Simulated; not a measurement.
System: GdV2Sn2, space group I4/mmm.

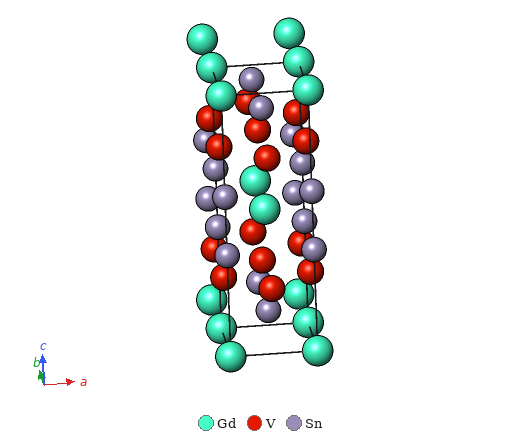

The structure (gadolinium teal, vanadium red, tin purple). 1×2×1 conventional cells are drawn. Some periodic images of atoms are drawn too.

The structure is tetragonal, space group I4/mmm (No. 139). Conventional cell: a = 4.070 Å, b = 4.070 Å, c = 12.858 Å, α = 90.00°, β = 90.00°, γ = 90.00°. Nearest to Gd lie 8 Sn at 3.22 Å. V has 4 Sn at 2.70 Å and 4 V at 2.88 Å nearest. Nearest to Sn lie 4 V at 2.70 Å and 1 Sn at 2.88 Å and 4 Gd at 3.22 Å. Relaxed from a cell built as: invented: CeNi2Ge2 (I4/mmm) with Gd for Ce, V for Ni, Sn for Ge. Farther neighbours are not listed.

```xyz
5
Lattice="-2.0350 2.0350 6.4290 2.0350 -2.0350 6.4290 2.0350 2.0350 -6.4290" Properties=species:S:1:pos:R:3 pbc="T T T"
Gd    0.0000    0.0000    0.0000
V     2.0350    0.0000    3.2145
V     0.0000    2.0350    3.2145
Sn    0.0000    0.0000    7.8696
Sn    0.0000    0.0000    4.9884
```

Level of theory: PBE with U = 4.8 eV on Gd f; plane-wave spin-polarised DFT, collinear, default PAW files, self-consistent single point. Settings: cutoff 420 eV, 12×12×12 k-mesh, Fermi-Dirac occupations, smearing width 0.05 eV, search for lower states off, initial order ferro +, supercell matrix ([1, 0, 0], [0, 1, 0], [0, 0, 1]), start orbitals atoms, starting moments 7 0 0 0 0 μB. The run is spin-polarised. Functional: PBE with U = 4.8 eV on Gd f. The program's own search for lower states was off in the run that this rests on. The 4f shell is half filled, so it carries no orbital moment to first order.

Give the site moment at this level of theory.

By Hund's rule a half-filled 4f shell holds seven parallel spins, so Gd carries about 7 μB. The site moments add up to 6.95 μB, near the cell's 7.10 μB; the rest lies between the atoms. Symmetry leaves 3 kinds of site among the 5 atoms, and equivalent atoms carry values of equal size. Of the site moment by atom, the largest in size is 7.16 μB, on Gd1.

Site moment by atom:

| atom | site moment (μB) |
| --- | --- |
| Gd1 | 7.16 |
| V2 | -0.09 |
| V3 | -0.09 |
| Sn4 | -0.01 |
| Sn5 | -0.01 |

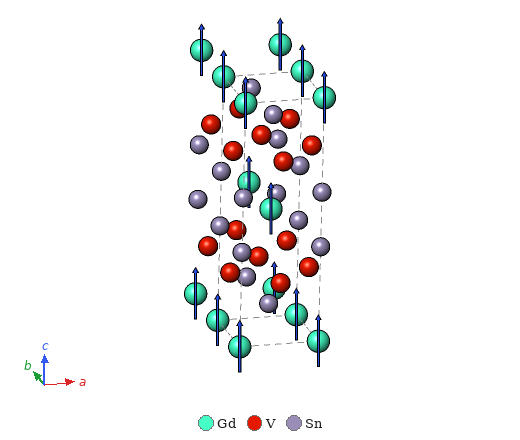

Site moment as arrows, the longest 7.16 μB. Up and down stand for the sign. Arrows give size and sign along the axis of quantisation, drawn up and down the page. 1×2×1 conventional cells are drawn.

Cost of the run (SCF, PBE+U, spin-polarised, GdV2Sn2, 5 atoms, k-mesh 12×12×12, cutoff 420 eV): 1.7 min of wall time on 2 threads of Arm Neoverse V1, shared host.

[Logs and program files are shortened in this print: banners, set-up blocks, solver, clock and traceback lines can be left out without a mark of their own.]

[Logs are printed without paths, hosts, clocks, repeated set-up lines and the standing remarks that a program may print on its own settings, such as how far it seeks lower states.]

[Hosts, paths, dates, database ids (printed as entryN), source tags and the programs' standing remarks are cut or masked in the printed files.]

[Where a cell is said to come from a database of computed structures, the database is the Materials Project.]
